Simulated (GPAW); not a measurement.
## BaTiO3: plasmons and their dispersion

Wanted: the plasmon energy of BaTiO3 and how it moves with q.

Main program and level: GPAW 26.7.0; DFT, LDA, plane-wave PAW (GPAW data sets), scalar-relativistic, RPA, finite momentum transfer.

## (1) Set-up

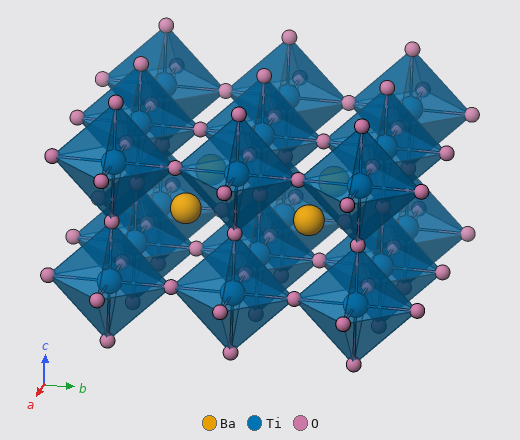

The starting structure, seen slightly off an axis (barium orange, titanium blue, oxygen pink). 2×2×1 cells are drawn. Some periodic images of atoms are drawn too.

Coordinates:

```cif
data_structure
_symmetry_space_group_name_H-M 'P 1'
_symmetry_Int_Tables_number 1
_cell_length_a 4.0060
_cell_length_b 4.0060
_cell_length_c 4.0060
_cell_angle_alpha 90.000
_cell_angle_beta 90.000
_cell_angle_gamma 90.000
_cell_volume 64.29
loop_
_atom_site_label
_atom_site_type_symbol
_atom_site_fract_x
_atom_site_fract_y
_atom_site_fract_z
_atom_site_occupancy
Ba1 Ba 0.50000 0.50000 0.50000 1
Ti2 Ti 0.00000 0.00000 0.00000 1
O3 O 0.00000 0.00000 0.50000 1
O4 O 0.00000 0.50000 0.00000 1
O5 O 0.50000 0.00000 0.00000 1
```

## (2) Ground state

First the ground state: is it a metal or has it a gap?

This step: DFT, LDA, plane-wave PAW (GPAW data sets), scalar-relativistic, ground state (GPAW 26.7.0).

Contents of gs.py:

```python
from ase import Atoms
from ase.dft.bandgap import bandgap
from gpaw import GPAW, PW, FermiDirac

atoms = Atoms(['Ba', 'Ti', 'O', 'O', 'O'],
              cell=[[4.006000000000, 0.000000000000, 0.000000000000],
                    [0.000000000000, 4.006000000000, 0.000000000000],
                    [0.000000000000, 0.000000000000, 4.006000000000]],
              scaled_positions=[[0.500000000000, 0.500000000000, 0.500000000000],
                                [0.000000000000, 0.000000000000, 0.000000000000],
                                [0.000000000000, 0.000000000000, 0.500000000000],
                                [0.000000000000, 0.500000000000, 0.000000000000],
                                [0.500000000000, 0.000000000000, 0.000000000000]],
              pbc=[True, True, True])
atoms.calc = GPAW(mode=PW(500), xc='LDA', kpts={'size': (6, 6, 6), 'gamma': True},
                  occupations=FermiDirac(0.05), maxiter=150, txt='gs.txt')
print('energy (eV)', atoms.get_potential_energy())
print('Fermi level (eV)', atoms.calc.get_fermi_level())
print('valence electrons', atoms.calc.get_number_of_electrons())
print('gap (eV)', bandgap(atoms.calc, output=None)[0])
print('direct gap (eV)', bandgap(atoms.calc, direct=True, output=None)[0])
atoms.calc.write('gs.gpw')
```

Started as:

```console
$ OMP_NUM_THREADS=1 python gs.py
```

Numbers of over 12 decimals in the logs are rounded to 6 here.

What it wrote:

```text
__  _  _
 | _ |_)|_||  |
 |__||  | ||/\| - 26.7.0

Versions:
  Python: 3.12.14
  ASE:    3.29.0
  Numpy:  2.5.5
  Scipy:  1.18.1
  Libxc:  7.0.0

Input parameters:
  mode=PW(ecut=500.0),
  kpts=MonkhorstPack(size=(6, 6, 6), gamma=True),
  maxiter=150,
  occupations=Occupations(name='fermi-dirac', width=0.05, fixmagmom=False),
  xc=XC(name='LDA')

Diagonalizing LCAO Hamiltonian
Converting LCAO to pw mode
   .---------.
[...]
|         26 |        12.200 |     0.000 |
|         27 |        14.435 |     0.000 |

Gap: 1.692 eV
Transition (v -> c):
  (s=0, k=19, n=19, [0.50, 0.50, 0.50]) -> (s=0, k=0, n=20, [0.00, 0.00, 0.00])
Direct/indirect transitions are different
Direct gap: 1.825 eV
Transition at: (s=0, k=0, n=19, [0.00, 0.00, 0.00])

--- standard output ---
energy (eV) -42.390566
Fermi level (eV) 8.129129
valence electrons 40.0
gap (eV) 1.692037
direct gap (eV) 1.825307
[key lines of the parts left out:]
Converged in 10 steps
Free energy:     -42.390566
dipole moment: (-35.473197, -35.473197, -35.473197)  # |e|*Ang
```

It took 31 s on 1 thread of Arm Neoverse N1, shared host; peak memory 0.16 GiB.

Numbers from this step:

| Quantity | Value |
| --- | --- |
| energy | -42.39 eV |
| Fermi energy | 8.129 eV |
| gap on the k-mesh | 1.692 eV |
| direct gap on the mesh | 1.825 eV |
| electrons | 40 |

There is a gap, 1.69 eV on this mesh (points off the mesh can give less).

## (3) Bands for the response

At the fixed density, many empty bands are solved on the mesh of the response, since the spectrum sums over them.

This step: DFT, LDA, plane-wave PAW (GPAW data sets), scalar-relativistic, bands at fixed density (GPAW 26.7.0).

Contents of nscf.py:

```python
from ase.dft.bandgap import bandgap
from gpaw import GPAW, FermiDirac

calc = GPAW('gs.gpw').fixed_density(kpts={'size': (8, 8, 8), 'gamma': True}, nbands=49, convergence={'bands': 43},
                                    occupations=FermiDirac(0.001), txt='nscf.txt')
print('gap (eV)', bandgap(calc, output=None)[0])
print('direct gap (eV)', bandgap(calc, direct=True, output=None)[0])
print('top band over the Fermi level (eV)', min(calc.get_eigenvalues(kpt=k)[42] for k in range(len(calc.get_ibz_k_points()))) - calc.get_fermi_level())
calc.write('full.gpw', mode='all')
```

Started as:

```console
$ OMP_NUM_THREADS=1 python nscf.py
```

What it wrote:

```text
Diagonalizing LCAO Hamiltonian
Converting LCAO to pw mode
convergence criteria:
- Maximum integral of absolute [eigenst]ate change: 4e-08 eV^2 / valence electron
maximum number of iterations: 150

SCF iterations
|iter     |      energy | eigst |  dens |
|iter:   1||             | +3.01 |       |
|iter:   2||             | +1.82 |       |
|iter:   3||             | +0.83 |       |
[...]
|iter:   8||             | -5.34 |       |
|iter:   9||             | -6.45 |       |
|iter:  10||             | -7.44c|       |
SCF steps: 10
  __  _  _
 | _ |_)|_||  |
 |__||  | ||/\| - 26.7.0

Versions:
  Python: 3.12.14
  ASE:    3.29.0
  Numpy:  2.5.5
  Scipy:  1.18.1
  Libxc:  7.0.0

Input parameters:
  mode=PW(ecut=500.0),
  convergence={'bands': 43},
  gpts=array([21, 21, 21]),
  kpts=MonkhorstPack(size=(8, 8, 8), gamma=True),
  maxiter=150,
  nbands=49,
  occupations=Occupations(name='fermi-dirac', width=0.001, fixmagmom=False),
  parallel={},
  xc=XC(name='LDA')

--- standard output ---
gap (eV) 1.692037
direct gap (eV) 1.825307
top band over the Fermi level (eV) 19.931684
```

Run time: 83 s. Hardware: 1 thread; peak memory 0.22 GiB.

## (4) Loss at finite momentum

The inverse dielectric function at finite momentum is what electrons and inelastic X-rays measure.

This step: DFT, LDA, plane-wave PAW (GPAW data sets), scalar-relativistic, RPA, finite momentum transfer (GPAW 26.7.0).

Contents of eels.py:

```python
import numpy as np
from gpaw.response.df import DielectricFunction

df = DielectricFunction('full.gpw', frequencies={'type': 'nonlinear', 'domega0': 0.03, 'omega2': 8},
                        ecut=80,
                        eta=0.15,
                        nbands=43,
                        txt='df.txt')
for i, q_c in enumerate([[0.1250000000, 0.0000000000, 0.0000000000], [0.3750000000, 0.0000000000, 0.0000000000], [0.5000000000, 0.0000000000, 0.0000000000], [0.7500000000, 0.0000000000, 0.0000000000], [1.0000000000, 0.0000000000, 0.0000000000]]):
    df.get_eels_spectrum(xc='RPA', q_c=np.array(q_c), filename=f'eels_{i}.csv')
```

Started as:

```console
$ OMP_NUM_THREADS=1 python eels.py
```

What it wrote:

```text
Using integrator: PointIntegrator
NonLinearFrequencyDescriptor(from 0.000 to 79.533 eV, 519 points)
Nonperiodic BCs:  [False False False]
Using integrator: PointIntegrator
NonLinearFrequencyDescriptor(from 0.000 to 79.533 eV, 519 points)
Nonperiodic BCs:  [False False False]

Calculating chi0 body with:
    Ground state adapter containing:
    Number of spins: 1
    Number of kpoints: 512
    Number of irreducible kpoints: 35
    Number of completely occupied states: 20
    Number of partially occupied states: 20

    Linear response parametrization:
    q_c: [0.125, 0.0, 0.0]
    Number of frequency points: 519
    Planewave cutoff: 80.0
    Number of bands: 43
    Number of planewaves: 102
    Broadening (eta): 0.15

Integrating chi0 body.

Symmetries of q_c:
    Direct symmetries (Uq -> q): 8
    Indirect symmetries (TUq -> q): 0
In total 8 allowed symmetries.

120 groups of equivalent kpoints. 76.5625% reduction.

Integral kind: spectral function
```

Elapsed: 1.8 min, on 1 thread; peak memory 0.56 GiB.

Numbers from this step:

- centre of weight of the strongest loss peak in the window: 13.14 eV

The loss function −Im 1/ε(q,E) has structure finer than the step of the table below, so its rows give means over 1 eV, whole bins alone (the curve runs from 0 to 19.8 eV). Peaks (eV: height): q = 0.20 Å⁻¹ 13.2: 0.998; q = 0.59 Å⁻¹ 13.2: 0.838, 18.9: 0.472; q = 0.78 Å⁻¹ 13.0: 0.767, 16.1: 0.363, 18.9: 0.441; q = 1.18 Å⁻¹ 13.0: 0.538, 19.0: 0.327.

The momentum lies along (1.00, 0.00, 0.00); shown as far as the bands summed reach, 20 eV. Loss function −Im 1/ε(q,E) against energy loss; means over each step:

```
energy loss (eV)  q = 0.20 Å⁻¹  q = 0.59 Å⁻¹  q = 0.78 Å⁻¹  q = 1.18 Å⁻¹
               1       0.00220       0.00155       0.00132        9.5e-4
               2        0.0122       0.00457       0.00357       0.00254
               3        0.0446        0.0268        0.0201        0.0107
               4         0.105         0.109        0.0927        0.0539
               5         0.181         0.151         0.123        0.0826
               6         0.139         0.111         0.114        0.0984
               7         0.143        0.0747        0.0865        0.0940
               8         0.160        0.0875        0.0809         0.114
               9         0.216         0.139         0.105         0.121
              10         0.257         0.215         0.166         0.128
              11         0.341         0.315         0.280         0.157
              12         0.519         0.457         0.399         0.265
              13         0.886         0.797         0.706         0.500
              14         0.630         0.562         0.537         0.403
              15         0.459         0.390         0.315         0.224
              16         0.421         0.409         0.339         0.194
              17         0.382         0.291         0.274         0.198
              18         0.404         0.359         0.313         0.255
              19         0.420         0.431         0.403         0.313
```

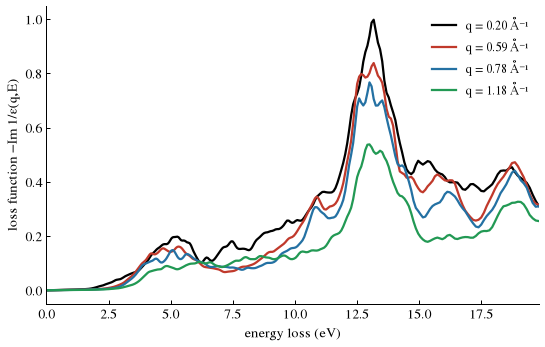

Loss function −Im 1/ε(q,E) against energy loss.

## (5) Summary of results

| Item | Value |
| --- | --- |
| centre of weight of the strongest loss peak in the window (loss at finite momentum, q = 0.20 per Å) | 13.1 eV |

At q = 0.20 Å⁻¹ the loss function has distinct maxima near 5.3 eV, 13.1 eV, 15.0 eV and 18.7 eV. Loss at finite momentum: the centre of weight of the main loss peak, taken over the points above half height, moves from 13.1 eV at q = 0.20 Å⁻¹ to 13.2 eV at 0.78 Å⁻¹. Heights and fine structure depend on the k-mesh and the broadening typed. Spin-orbit coupling is left out although heavy atoms are present. The window ends at 20 eV, and stronger loss can lie above it. Excitons are missing, and the LDA gap sets the onset of loss too low as a rule.

[Machine, clock and banner lines and Python warnings are left out of the logs.]

[Logs are printed without paths, hosts, clocks, repeated set-up lines and the standing remarks that a program may print on its own settings, such as how far it seeks lower states.]

[Hosts, paths, dates, database ids (printed as entryN), source tags and the programs' standing remarks are cut or masked in the printed files.]
